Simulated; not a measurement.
# Where Lu_Mg puts its levels in the gap of MgF2 (P4_2/mnm)

Wanted: the transition levels of a substitutional impurity in MgF2 (P4_2/mnm), from a cell of 72 host atoms with 1 Mg taken out and 1 Lu put in.

Program: an electronic-structure code. Level of theory: place-levels on PBEsol runs: charge-transition levels and formation energies with image-charge correction and potential alignment at the atomic sites; PAW set soft_1. Results are calculated unless marked as measured.

## (1) Set-up

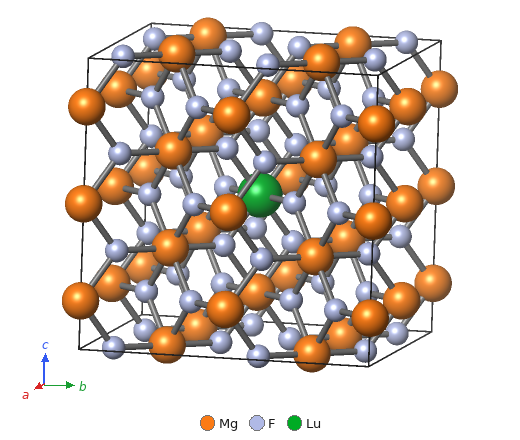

The cell as given, slightly off an axis (magnesium orange, fluorine light blue, lutetium green). Some periodic images of atoms are drawn too.

The cell holds 72 atoms: 23 Mg, 48 F and 1 Lu. Its edges and angles: a = 9.279 Å, b = 9.279 Å, c = 9.191 Å, α = 90.0°, β = 90.0°, γ = 90.0°. It derives from MgF2 (space group P4_2/mnm). Nearest the centre at fractional (0.500, 0.500, 0.667): Lu68 at 0.00 Å, F15 at 1.99 Å, F71 at 1.99 Å, F28 at 2.00 Å, F54 at 2.00 Å, F34 at 2.00 Å, F48 at 2.00 Å, Mg62 at 3.06 Å.

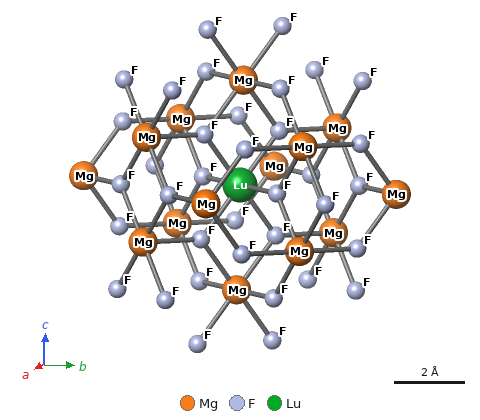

The atoms within 5 Å of the centre.

Screening for the image-charge correction: ε∞ = (2.03, 2.03, 2.06), ε0 = (5.73, 5.73, 4.84), from a response run on this crystal (DFPT, PBEsol) at that run's own cell.

The cell's shortest repeat is 9.2 Å.

## (2) Charge states

A transition level is the Fermi level at which two charge states cost the same, so each charge needs its own total energy, at its own relaxed structure.

Random displacements of about 0.05 Å break the site symmetry at the start, so that the relaxation can reach a distorted minimum if there is one. Forces are taken at one point at (¼, ¼, ¼). The cell holds 1 electron more than the neutral one, with a uniform background that keeps it neutral on the whole.

The sampling was tested on the host first: at the k-points planned (1x1x1 shifted 0.25 0.25 0.25) its energy lies 0.000 eV an atom from the dense-mesh value, under the bound of 0.02 eV set for this test; that bounds the host's error, not the defect's.

One of the inputs; charge, spin and start change from state to state.

The input, qm1.relax/input.yaml:

```yaml
crystal:
  lattice:
    - [9.27873723, 0.0, 0.0]
    - [0.0, 9.27873723, 0.0]
    - [0.0, 0.0, 9.19092355]
  atoms:
    - { symbol: Mg, position: [0.25, 0.25, 0.16666667] }
    - { symbol: Mg, position: [0.0, 0.0, 0.0] }
[... 4 atom lines left out ...]
    - { symbol: Mg, position: [0.25, 0.25, 0.5] }
[... 5 atom lines left out ...]
    - { symbol: Mg, position: [0.25, 0.25, 0.83333333] }
[... 1 atom line left out ...]
    - { symbol: F, position: [0.34826869, 0.34826869, 0.66666667] }
[... 9 atom lines left out ...]
    - { symbol: Mg, position: [0.25, 0.75, 0.5] }
[... 2 atom lines left out ...]
    - { symbol: F, position: [0.40173131, 0.59826869, 0.5] }
[... 4 atom lines left out ...]
    - { symbol: F, position: [0.34826869, 0.84826869, 0.66666667] }
    - { symbol: F, position: [0.40173131, 0.59826869, 0.83333333] }
    - { symbol: F, position: [0.15173131, 0.65173131, 0.66666667] }
[... 7 atom lines left out ...]
    - { symbol: Mg, position: [0.75, 0.25, 0.5] }
[... 4 atom lines left out ...]
    - { symbol: F, position: [0.59826869, 0.40173131, 0.5] }
    - { symbol: Mg, position: [0.75, 0.25, 0.83333333] }
[... 1 atom line left out ...]
    - { symbol: F, position: [0.84826869, 0.34826869, 0.66666667] }
[... 1 atom line left out ...]
    - { symbol: F, position: [0.65173131, 0.15173131, 0.66666667] }
    - { symbol: F, position: [0.59826869, 0.40173131, 0.83333333] }
[... 1 atom line left out ...]
    - { symbol: Mg, position: [0.5, 0.5, 0.0] }
[... 4 atom lines left out ...]
    - { symbol: Mg, position: [0.75, 0.75, 0.5] }
    - { symbol: Mg, position: [0.5, 0.5, 0.33333333] }
[... 4 atom lines left out ...]
    - { symbol: Mg, position: [0.75, 0.75, 0.83333333] }
    - { symbol: Lu, position: [0.5, 0.5, 0.66666667] }
[... 2 atom lines left out ...]
    - { symbol: F, position: [0.65173131, 0.65173131, 0.66666667] }
    - { symbol: F, position: [0.59826869, 0.90173131, 0.83333333] }
  host:
    repeats: [2, 2, 3]
    atoms:
      - { symbol: Mg, position: [0.5, 0.5, 0.5] }
      - { symbol: Mg, position: [0.0, 0.0, 0.0] }
      - { symbol: F, position: [0.69653738, 0.69653738, 0.0] }
      - { symbol: F, position: [0.80346262, 0.19653738, 0.5] }
      - { symbol: F, position: [0.30346262, 0.30346262, 0.0] }
      - { symbol: F, position: [0.19653738, 0.80346262, 0.5] }
total_charge: -1
basis:
  ecutwfc: 420
  xc_grid: 2
hamiltonian:
  xc: pbesol
  pseudopotentials: { kind: paw, paw: { folder: soft_1 }, xc_functional: pbe }
kpoints:
  mp_grid: { grid: [1, 1, 1], shift: [0.25, 0.25, 0.25] }
scf:
  occupations: { method: fixed }
  max_iter: 100
output:
  forces: true
  charged_corrections:
    epsilon: [2.03, 2.03, 2.06]
    static_epsilon: [5.73, 5.73, 4.84]
    defect_position: [0.5, 0.5, 0.666667]
relax:
  f_tol: 0.02
  max_steps: 80
  random_displacement: { amplitude: 0.05, seed: 2375 }
checkpoint:
  write: "../qm1.relax.run"
  compress: false
  write_wavefunctions: true
  write_every: 100000
```

Command:

```sh
> dft run input.yaml --threads 4 --pin off --max-ram 7536MiB --backend cpu --events-out ev --progress --plain --runs-dir out
```

The relaxed structure is kept and the sampling changed to a 2×2×2 shifted mesh.

The run of this state that the levels use, under PBEsol:

The input, qm1.point/input.yaml:

```yaml
crystal:
  checkpoint: "../qm1.relax.run"
  host: checkpoint
total_charge: -1
basis:
  ecutwfc: 420
  xc_grid: 2
hamiltonian:
  xc: pbesol
  pseudopotentials: { kind: paw, paw: { folder: soft_1 }, xc_functional: pbe }
kpoints:
  mp_grid: { grid: [2, 2, 2], shift: [0.5, 0.5, 0.5] }
scf:
  occupations: { method: fermi_dirac, width: 0.01 }
  max_iter: 100
output:
  forces: true
  eigenvalues: true
  charged_corrections:
    epsilon: [2.03, 2.03, 2.06]
    static_epsilon: [5.73, 5.73, 4.84]
    defect_position: [0.5, 0.5, 0.666667]
  eigenstates: { localisation: true }
  populations: true
  band_densities: [{ bands: [v1, v1] }, { bands: [c1, c1] }]
  write_density: true
  write_potential: true
  volumetric_format: npy
checkpoint:
  read: "../qm1.relax.run"
  write: "../qm1.point.run"
  compress: false
  write_wavefunctions: false
  write_every: 100000
```

Relaxations under PBEsol at one point at (¼, ¼, ¼); times on 4 threads of Arm Neoverse V1, shared host:

| charge | moment (μB) | occupations | outcome | steps | largest displacement against the far atoms (Å) | time |
| --- | --- | --- | --- | --- | --- | --- |
| −1 | 0 | fixed | converged | 6 | 0.19 | 1.9 min |
| 0 | 1 | fixed | converged | 6 | 0.18 | 3.5 min |
| +1 | 0 | fixed | converged | 5 | 0.12 | 94 s |
| −1 | 2 | fixed | converged | 14 | 0.40 | 8.7 min |

Single points under PBEsol at a 2×2×2 shifted mesh; times on 4 threads of Arm Neoverse V1, shared host:

```
charge  moment (μB)  occupations    outcome     time
    −1            0  fermi-dirac  converged  1.9 min
     0            1  fermi-dirac  converged  3.7 min
    +1            0  fermi-dirac  converged     90 s
    −1            2  fermi-dirac  converged  4.5 min
```

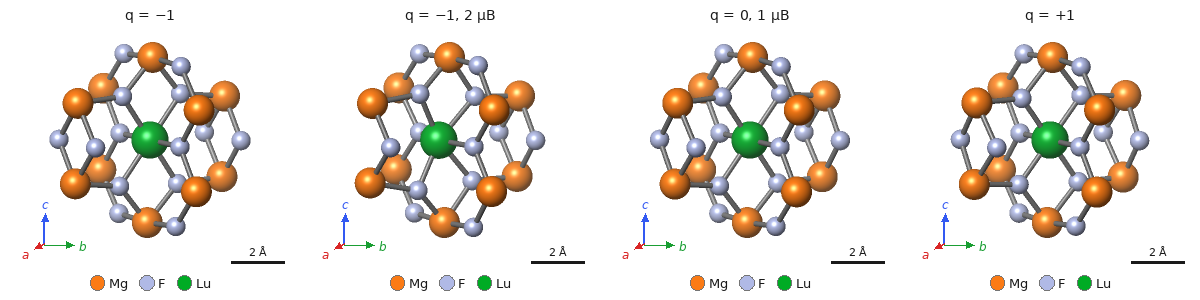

The structures near the centre after relaxation with PBEsol, by charge.

Distances (Å) from Lu68 to the nearest atoms after relaxation with PBEsol:

```csv
charge,moment (μB),1.,2.,3.,4.,5.,6.
−1,0,F 2.11,F 2.11,F 2.17,F 2.17,F 2.17,F 2.17
−1,2,F 2.11,F 2.15,F 2.15,F 2.15,F 2.22,F 2.23
0,1,F 2.11,F 2.11,F 2.15,F 2.15,F 2.16,F 2.16
+1,0,F 2.10,F 2.10,F 2.12,F 2.12,F 2.12,F 2.12
```

## (3) place-levels, PBEsol

A charged cell interacts with its images and the background, and its potential has another zero than the host's. place-levels removes the first by a point-charge model, screened by the static dielectric constant since the ions have relaxed around the charge, and the second by comparing potentials at atoms far from the defect.

The host is a run of the defect-free crystal in the same cutoffs, grids and k-points, so that basis and sampling errors cancel in part in the differences. Its band edges come from a run of the primitive cell that searches the zone for them. The host is run in a cell of 18 atoms on a matching mesh. Chemical potentials are energies per atom of Mg (hcp) and Lu (hcp), run with the same functional and cutoff.

The input, levels.point.yaml:

```yaml
host:
  run: host.point.run
  levels_from: { run: edges.point.run }
states: [qm1.point.run, q0_M1.point.run, qp1.point.run, qm1_M2.point.run]
geometry_from:
  qm1.point.run: qm1.relax.run
  q0_M1.point.run: q0_M1.relax.run
  qp1.point.run: qp1.relax.run
  qm1_M2.point.run: qm1_M2.relax.run
  host.point.run: host.relax.run
chemical_potentials:
  Mg:
    energy: -1912.054729
    dataset: "<sha256 of the dataset>"
  Lu:
    energy: -14612.10159
    dataset: "<sha256 of the dataset>"
epsilon: [2.03, 2.03, 2.06]
static_epsilon: [5.73, 5.73, 4.84]
vertical:
  - { from: qm1.point.run, to: qm1.point_neutral.run }
  - { from: qp1.point.run, to: qp1.point_neutral.run }
  - { from: qm1_M2.point.run, to: qm1_M2.point_neutral.run }
```

Command:

```sh
> dft place-levels levels.point.yaml -- --threads 4 --pin off --max-ram 7536MiB
```

Numbers of over 12 decimals in the logs are rounded to 6 here.

What it wrote:

```text
[... repeated set-up lines and file paths are left out, and long positions are rounded to six places ...]
(+1/0) 6.937 eV above the valence edge, in the conduction band
(0/-1) 6.981 eV above the valence edge (+7.572 eV without the band-filling correction), in the conduction band
formation energy of charge +1: -4.802 eV with the Fermi level at the valence edge
formation energy of charge 0: +2.135 eV with the Fermi level at the valence edge
formation energy of charge -1: +9.116 eV with the Fermi level at the valence edge
vertical -1 to 0: no energy, since no alignment is typed
  the change from vertical[0].from (qm1.point.run) to vertical[0].to (qm1.point_neutral.run): by its spins about the atoms it stands at 0.500 0.500 0.667, with an rms radius of about 3.8 Å (2.2 2.2 2.1 Å across the planes of the cell's vectors); [...]
vertical +1 to 0: no energy, since no alignment is typed
  the change from vertical[1].from (qp1.point.run) to vertical[1].to (qp1.point_neutral.run): by its potential at epsilon [2.03, 2.03, 2.06] it stands at 0.500 0.501 0.667, with an rms radius of about 5.0 Å (2.9 2.9 2.7 Å across the planes of the cell's [...]
vertical -1 to 0: no energy, since no alignment is typed
  the change from vertical[2].from (qm1_M2.point.run) to vertical[2].to (qm1_M2.point_neutral.run): by its potential at epsilon [2.03, 2.03, 2.06] it stands at 0.327 0.580 0.662, with an rms radius of about 6.4 Å (3.6 3.7 3.8 Å across the planes of the cell's [...]
  edges by pbesol of host.levels_from (edges.point.run), its mesh sampled to repeats of 27.57 Å (the valence edge +0.099 eV and the conduction edge -0.585 eV from those of the host's own run), gap 6.887 eV; the host is sampled to repeats of 26.12 Å
  the defect's cells are sampled to repeats of 26.12 Å, like sampling
  charge +1: -97137.8259 eV with its correction of +0.766 eV, at epsilon [5.73, 5.73, 4.84], aligned at sites: +0.3593 eV, mean over 37 atomic sites at or beyond 4.60 Å from the defect at [0.5000, 0.5000, 0.6667], with +0.000000 for the charge's moments and [...]
  charge 0: +0.000 eV for its dipole among its images, +0.000 omitted
  charge -1: -97118.9062 eV with its correction of -0.154 eV, at epsilon [5.73, 5.73, 4.84], aligned at sites: +0.5611 eV, mean over 37 atomic sites at or beyond 4.60 Å from the defect at [0.5000, 0.5000, 0.6667], with +0.000000 for the charge's moments and [...]
  charge -1: states[3] (qm1_M2.point.run) stands 0.517 eV higher, with a moment of 2.00 μB against 0.00
  of states[2] (qp1.point.run): it parts from the run at its places by a charge that spreads by about 2.9 Å along one vector (1.6 Å or more is wide), by its potential at epsilon [2.03, 2.03, 2.06], taken for that of held ions (one typed too small widens it), [...]
  of states[1] (q0_M1.point.run): its displacements don't fall off away from the defect: farther atoms stand 0.013 Å off the host's places. [...]
  of states[0] (qm1.point.run): it parts from the run at its places by a charge that spreads by about 2.2 Å along one vector (1.6 Å or more is wide), by the spins about the atoms, where the cell does not tell a trapped carrier from a band state. [...]
  of states[3] (qm1_M2.point.run): it parts from the run at its places by a charge that spreads by about 3.8 Å along one vector (1.6 Å or more is wide), by its potential at epsilon [2.03, 2.03, 2.06], taken for that of held ions (one typed too small widens [...]
  of vertical[0].from (qm1.point.run): its displacements don't fall off away from the defect: farther atoms stand 0.012 Å off the host's places. [...]
  of vertical[0].to (qm1.point_neutral.run): its displacements don't fall off away from the defect: farther atoms stand 0.012 Å off the host's places. [...]
  of vertical[1].from (qp1.point.run): its displacements don't fall off away from the defect: farther atoms stand 0.023 Å off the host's places. [...]
  of vertical[1].to (qp1.point_neutral.run): its displacements don't fall off away from the defect: farther atoms stand 0.023 Å off the host's places. [...]
  of vertical[2].from (qm1_M2.point.run): its displacements don't fall off away from the defect: farther atoms stand 0.029 Å off the host's places. [...]
  of vertical[2].to (qm1_M2.point_neutral.run): its displacements don't fall off away from the defect: farther atoms stand 0.029 Å off the host's places. [...]
```

Run time: 0.53 s. Hardware: 4 threads of Arm Neoverse V1, shared host.

(Continued in part 2 of 2.)

[Logs are printed without paths, hosts, clocks, repeated set-up lines and the standing remarks that a program may print on its own settings, such as how far it seeks lower states.]

[Hosts, paths, dates, database ids (printed as entryN), source tags and the programs' standing remarks are cut or masked in the printed files.]

[Where a table of states has a column of steps, it counts the stored structures, which are thinned; the runs took as many ionic steps or more.]

[A defect's name tells the site on which it was built; relaxed atoms can leave that site.]

[For some hosts the program warned that the k-mesh of the response run may be too coarse for force constants and the static dielectric constant; such warnings are not shown here.]
